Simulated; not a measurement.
# Al2O3 (R-3c): Hf_Al, q = −1, part 2 of 2

Aim: the structure, spin and electronic states of Hf_Al in Al2O3 (R-3c) with charge −1. The model is a cell of 80 host atoms with 1 Al taken out and 1 Hf put in.

Plane-wave PAW DFT, PBEsol; relaxation and single points of a defect supercell at fixed charge in a uniform background.

So far: The starting structure; Relaxation, PBEsol.

### Step 2. Relaxation, PBEsol (continued)

Level of this step: plane-wave PAW DFT, PBEsol; relaxation of all atoms of a defect supercell at fixed charge in a uniform background; PAW set soft_1.

Step by step:

| step | energy less that of the first step (eV) | largest force component (eV/Å) |
| --- | --- | --- |
| 1 | 0.0000 | 4.7701 |
| 2 | -2.4821 | 1.4973 |
| 3 | -3.5853 | 0.5849 |
| 4 | -3.6733 | 0.6166 |
| 5 | -3.7701 | 0.5096 |
| 6 | -3.8856 | 0.5593 |
| 7 | -3.9945 | 0.2758 |
| 8 | -4.0026 | 0.7257 |
| 9 | -4.0620 | 0.2750 |
| 10 | -4.0750 | 0.1486 |
| 11 | -4.0828 | 0.0290 |
| 12 | -4.0831 | 0.0048 |

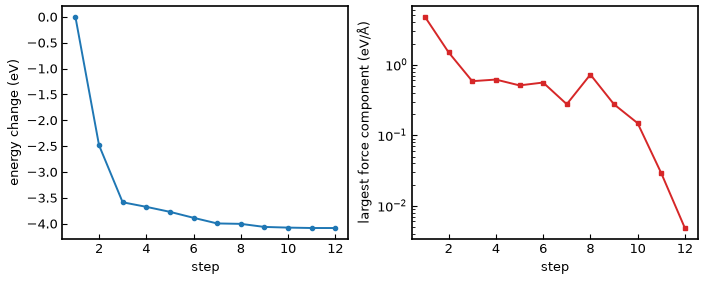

Energy and largest force along the relaxation.

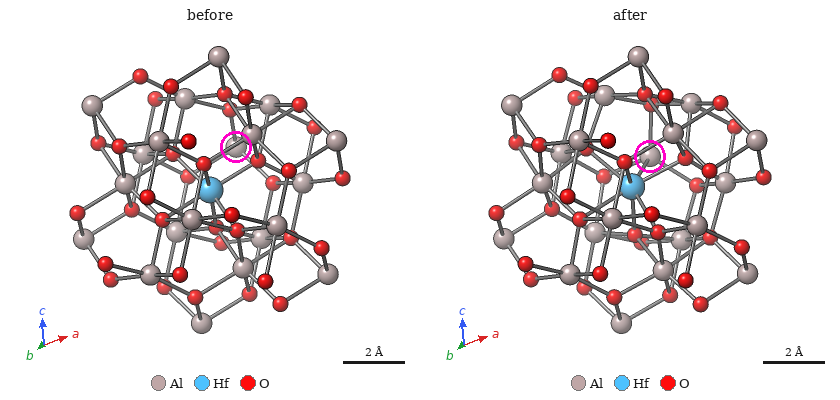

Before and after: the atoms that start within 5 Å of the centre. Al73, which moves most, is ringed if it is among them.

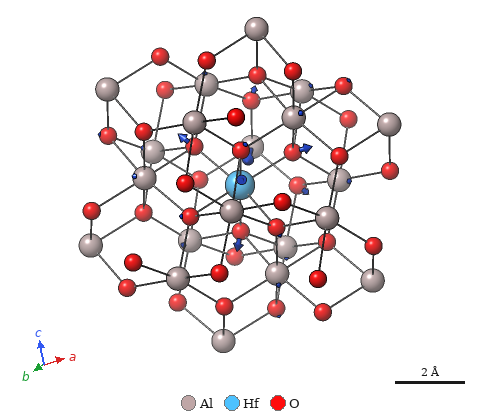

Displacements in the relaxation from the typed sites near the centre, exaggerated, the mean shift taken out; the longest in the cell stands for 0.87 Å.

The atoms that moved most (Å, from the sites as typed, ahead of the random displacement, the mean shift of all atoms taken out):

| atom | dx | dy | dz | length |
| --- | --- | --- | --- | --- |
| Al73 | 0.000 | 0.000 | -0.870 | 0.870 |
| O49 | 0.278 | 0.019 | -0.031 | 0.280 |
| O26 | -0.155 | 0.231 | -0.031 | 0.280 |
| O20 | -0.122 | -0.250 | -0.031 | 0.280 |
| Hf2 | 0.000 | 0.000 | 0.269 | 0.269 |
| Al74 | 0.000 | 0.000 | -0.199 | 0.199 |
| O38 | -0.159 | -0.022 | 0.046 | 0.167 |
| O57 | 0.098 | -0.127 | 0.046 | 0.167 |

The largest force component ends at 0.0048 eV/Å, within the tolerance of 0.02 eV/Å. The energy fell by 4.08 eV, counted from the randomly displaced start.

Neighbours of Hf2 at the end:

| atom | distance (Å) |
| --- | --- |
| O49 | 2.011 |
| O26 | 2.011 |
| O20 | 2.011 |
| O47 | 2.222 |
| O18 | 2.222 |
| O25 | 2.222 |
| Al73 | 2.711 |
| Al1 | 2.873 |

### Step 3. Single point on the relaxed structure

Defect states can disperse in a cell of this size, so the energy is taken again at a 2×2×2 shifted mesh, on the relaxed structure. This run also reports how far each state near the gap is spread.

The sampling is now a 2×2×2 shifted mesh.

qm1.point/input.yaml reads:

```yaml
crystal:
  checkpoint: "../qm1.relax.run"
  host: checkpoint
total_charge: -1
basis:
  ecutwfc: 420
  xc_grid: 2
hamiltonian:
  xc: pbesol
  pseudopotentials: { kind: paw, paw: { folder: soft_1 }, xc_functional: pbe }
kpoints:
  mp_grid: { grid: [2, 2, 2], shift: [0.5, 0.5, 0.5] }
scf:
  occupations: { method: fermi_dirac, width: 0.01 }
  max_iter: 100
output:
  forces: true
  eigenvalues: true
  charged_corrections:
    epsilon: [3.29, 3.29, 3.26]
    static_epsilon: [9.66, 9.66, 11.75]
    defect_position: [0.426023, 0.426023, 0.426023]
  eigenstates: { localisation: true }
  populations: true
  band_densities: [{ bands: [v1, v1] }, { bands: [c1, c1] }]
  write_density: true
  write_potential: true
  volumetric_format: npy
  elf: true
checkpoint:
  read: "../qm1.relax.run"
  write: "../qm1.point.run"
  compress: false
  write_wavefunctions: false
  write_every: 100000
```

Launch:

```console
> dft run input.yaml --threads 4 --pin off --max-ram 7536MiB --backend cpu --events-out ev --progress --plain --runs-dir out
```

Numbers of over 12 decimals in the logs are rounded to 6 here.

The log of the run:

```text
[...]
Warning: the atoms were moved onto the symmetric positions of the space group found under crystal.symmetry.tolerance 1.0e-5 (fractional; [...]
Warning: checkpoint.read: the run can stay near the saved state's solution: 70 site(s) moved relative to the saved geometry (max |Δs| = 7.847e-6 fractional); [...]
crystal.checkpoint: the structure is that of <dir>, a `relax` run, at its step 12: its result, under pbesol at a charge of -1 e; 80 atoms read, 0 with a starting moment; crystal.structure_sha256 for this input is
[...]
Crystal: 80 atoms, lattice volume = 684.717 Å³
Basis set: ecut = 420 eV, 13355 PW (Γ), exchange–correlation on 144×144×144 points (8 copies of the dense FFT grid, shifted against one another)
Bands: 284, of which v1, the nominal top of the filled ones, is band 204 counted from 1 (203 counted from 0)
Symmetry: 3 space group operations
[...]
k-points: 2 of 8 (time reversal used)
[...]
iter 1 solved again at ethr=2.02e-6 eV; its pass at ethr=3.10e-3 eV (dr2=8.25e-3 eV) is discarded
[...]
SCF iter   7: F=-58888.199564 eV  HF=-58888.199564 eV  |F-HF|=2.67e-8  |Δ(HF+E_count)|=   2.04e-9  Δρ=2.64e-6  dr2=3.62e-8  ethr=2.45e-11  ⟨swp⟩=14.5  Hψ=3652  notcnv=0
SCF 1 converged in 7 iterations: F = -58888.199564 eV  dr2 = 3.62e-8
[...]
SCF converged after 7 iterations
Free energy (F): -58888.199564 eV
[...]
Internal energy: -58888.199564 eV  (E = F + TS)
E sigma→0 (E₀):  -58888.199564 eV
Fermi energy:    13.513074 eV
[...]
--- Forces (eV/Å), atoms counted from 1 ---
  atom   1  Al     0.00000000     0.00000000     0.04814416
  atom   2  Hf    -0.00000000     0.00000000     0.13386547
  [... 15 atoms left out ...]
  atom  18  O      0.01301516    -0.02975326    -0.03847109
  [... 1 atom left out ...]
  atom  20  O     -0.06589405    -0.05400215    -0.03632421
  [... 4 atoms left out ...]
  atom  25  O     -0.03227466     0.00360517    -0.03847109
  atom  26  O     -0.01382021     0.08406700    -0.03632421
  [... 6 atoms left out ...]
  atom  33  Al     0.03778564     0.01831118     0.02631031
  [... 13 atoms left out ...]
  atom  47  O      0.01925950     0.02614809    -0.03847109
  [... 1 atom left out ...]
  atom  49  O      0.07971426    -0.03006485    -0.03632421
  [... 13 atoms left out ...]
  atom  63  Al    -0.00303487    -0.04187892     0.02631031
  [... 17 atoms left out ...]
  max |Σ_I F_I| component: 1.20e-4 eV/Å
[...]
F Makov-Payne    = n/a  (the rows are of the electrons' constant alone; dft place-levels tells what screens the charge)
[...]
--- Band table (eV) ---
[...]
--- Löwdin populations: 80 sites ---
  site symbol       q [e]
     0     Al      1.7764
     1     Hf     24.9699
  [... 15 atoms left out ...]
    17      O      6.7538
  [... 1 atom left out ...]
    19      O      6.6900
  [... 4 atoms left out ...]
    24      O      6.7538
    25      O      6.6900
  [... 6 atoms left out ...]
    32     Al      1.7622
  [... 13 atoms left out ...]
    46      O      6.7538
  [... 1 atom left out ...]
    48      O      6.6900
  [... 13 atoms left out ...]
    62     Al      1.7622
  [... 17 atoms left out ...]
  spilling = 0.007602 (of n_electrons = 408.000000)
--- Band densities, each state counted as filled ---
  window                                       electrons  max residual (eV)  cut levels
  bands: [v1, v1]                               2.000000             2.2e-9           0
  bands: [c1, c1]                               2.000000             1.3e-4           0
```

Wall time 32 s (4 threads of Arm Neoverse V2, shared host); peak memory 2.2 GiB; 2 min of CPU time.

The column dr2 measures how far the density is from self-consistency, as an energy; F and HF (Harris–Foulkes) agree once it is small.

Under PBEsol at a 2×2×2 shifted mesh the largest force component on this structure is 0.16 eV/Å, so it isn't at rest in these settings.

States next to the filling edge at the first k-point, on the run's own zero (eigenstates.tsv). The participation number counts the atoms that a state is spread over, of 80; bands count from 0.

| spin | band | energy (eV) | occupation | participation | largest share on | share |
| --- | --- | --- | --- | --- | --- | --- |
| both | 198 | 7.878 | 2.00 | 34.2 | O75 | 0.06 |
| both | 199 | 7.884 | 2.00 | 37.4 | O18 | 0.05 |
| both | 200 | 8.076 | 2.00 | 11.3 | O36 | 0.16 |
| both | 201 | 8.150 | 2.00 | 8.4 | O36 | 0.19 |
| both | 202 | 8.188 | 2.00 | 8.4 | O36 | 0.19 |
| both | 203 | 12.694 | 2.00 | 6.1 | Hf2 | 0.27 |
| both | 204 | 14.278 | 0.00 | 3.3 | Hf2 | 0.53 |
| both | 205 | 14.284 | 0.00 | 3.3 | Hf2 | 0.53 |
| both | 206 | 14.420 | 0.00 | 63.2 | Hf2 | 0.06 |
| both | 207 | 15.643 | 0.00 | 41.0 | Al73 | 0.11 |
| both | 208 | 16.216 | 0.00 | 11.8 | Al73 | 0.26 |

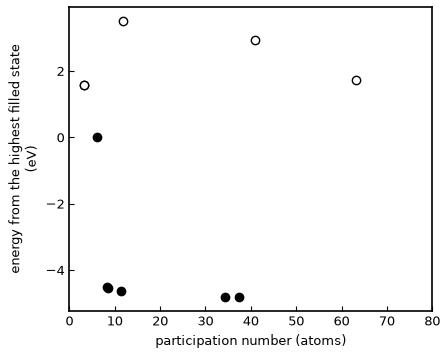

States next to the filling edge at the first k-point: energy against spread. Filled marks are occupied, open marks empty.

Under PBEsol at the first k-point of a 2×2×2 shifted mesh, the highest filled state is spread over 6 of 80 atoms, and the lowest empty one, 1.58 eV above it, is spread over 3 of 80 atoms.

Löwdin populations of the atoms near the centre, and their excess over far atoms of the same element, which can also hold differences between inequivalent host sites (the log counts sites from 0):

| atom | distance from the centre (Å) | electrons | excess |
| --- | --- | --- | --- |
| Hf2 | 0.27 | 24.970 | - |
| O25 | 2.03 | 6.754 | -0.030 |
| O47 | 2.04 | 6.754 | -0.030 |
| O18 | 2.04 | 6.754 | -0.030 |
| O26 | 2.09 | 6.690 | -0.094 |
| O20 | 2.10 | 6.690 | -0.094 |
| O49 | 2.10 | 6.690 | -0.094 |
| Al1 | 2.61 | 1.776 | 0.022 |

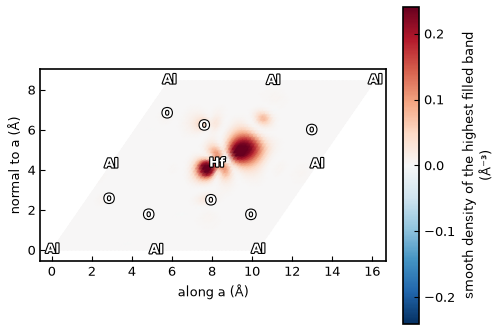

Smooth density of the highest filled band in the ac plane at fractional y = 0.426, through the centre, with atoms of Hf and O and Al within 0.45 Å of it.

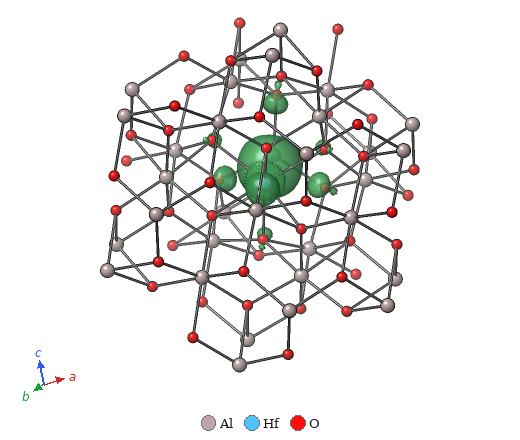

Surface of smooth density of the highest filled band = 0.095 Å⁻³, which holds about 50 % of the integral of its size. Atoms within 5.5 Å of the centre are drawn.

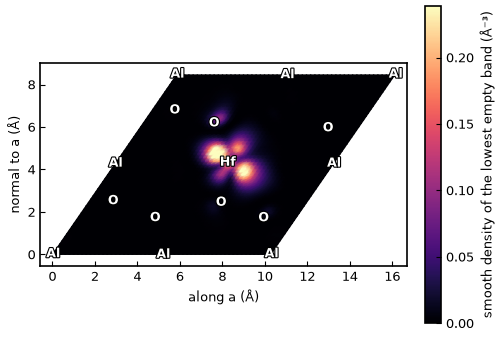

Smooth density of the lowest empty band in the ac plane at fractional y = 0.426, through the centre, with atoms of Hf and O and Al within 0.45 Å of it.

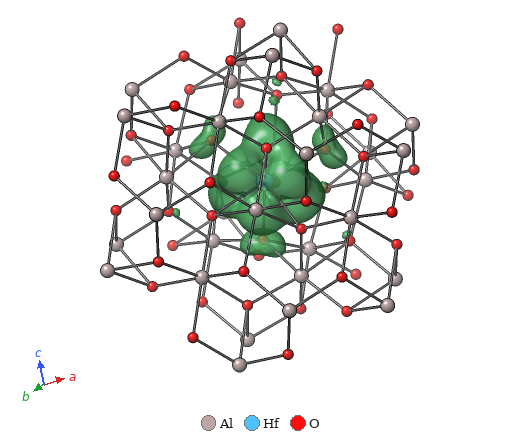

Surface of smooth density of the lowest empty band = 0.027 Å⁻³, which holds about 70 % of the integral of its size. Atoms within 5.5 Å of the centre are drawn.

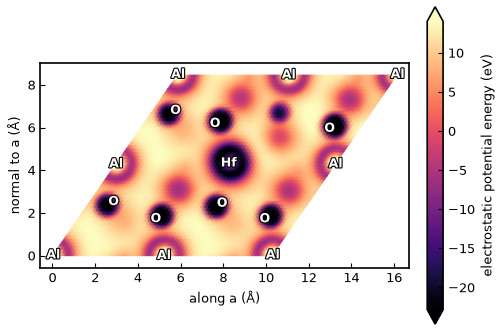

Electrostatic potential energy in the ac plane at fractional y = 0.426, through the centre, with atoms of Hf and O and Al within 0.45 Å of it. With pseudopotentials it is smooth inside the atoms' cores, unlike the true potential.

From the caveats of place-levels on the PBEsol run of this state at a 2×2×2 shifted mesh, each cut to its opening words:

- charge −1: its alignment with the host at atomic sites is doubtful: the mean over the far sites moves by -0.1820 eV from their farther parts to their nearer, more than [...]
- charge −1: its displacements don't fall off away from the defect: farther atoms stand 0.043 Å off the host's places

### Step 4. What came out

| Quantity | Value |
| --- | --- |
| charge | −1 |
| total moment | none, the run has no spin polarisation |
| energy gained in the first finished relaxation of this state as set up | 4.08 eV, from the randomly displaced start |
| largest displacement from the ideal sites | 0.87 Å |
| neighbours of Hf2 | O 2.01, O 2.01, O 2.01, O 2.22, O 2.22, O 2.22 Å |
| correction by place-levels, image charge and alignment (PBEsol) | -0.38 eV |
| move of Hf2 off its site | 0.27 Å |
| highest filled state at the first k-point | spread over 6 of 80 atoms |
| lowest empty state at the first k-point | 1.58 eV above it, spread over 3 of 80 atoms |

In words: At charge −1 the cell relaxes by 4.08 eV from its start (a figure that depends in part on that start) in its first finished relaxation; after the last one (PBEsol) atoms stand up to 0.87 Å from the ideal sites; at the first k-point the highest filled state is spread over 6 of 80 atoms and the lowest empty one lies 1.58 eV above it. place-levels (PBEsol) holds charge −1 at 0 μB, and puts (0/−1) at 5.96 eV above the valence top, with a gap of 6.04 eV. The energy fell by 4.083 eV from the randomly displaced start; against the sites as typed, Al73 ends farthest off, by 0.87 Å, once the mean shift is taken out. Against a neutral run at the same places, place-levels reads the difference in charge as narrow (0.85 Å where it is widest against the cell, wide from 1.36 Å); the carrier so read can be that of either run. Limits: PBEsol makes the gap too small and tends to spread out bound carriers; spin–orbit coupling, which can matter with heavy atoms, is left out; force components of up to 0.16 eV/Å remain in a run at the final settings.

[Logs are printed without paths, hosts, clocks, repeated set-up lines and the standing remarks that a program may print on its own settings, such as how far it seeks lower states.]

[Hosts, paths, dates, database ids (printed as entryN), source tags and the programs' standing remarks are cut or masked in the printed files.]

[A defect's name tells the site on which it was built; relaxed atoms can leave that site.]

[For some hosts the program warned that the k-mesh of the response run may be too coarse for force constants and the static dielectric constant; such warnings are not shown here.]
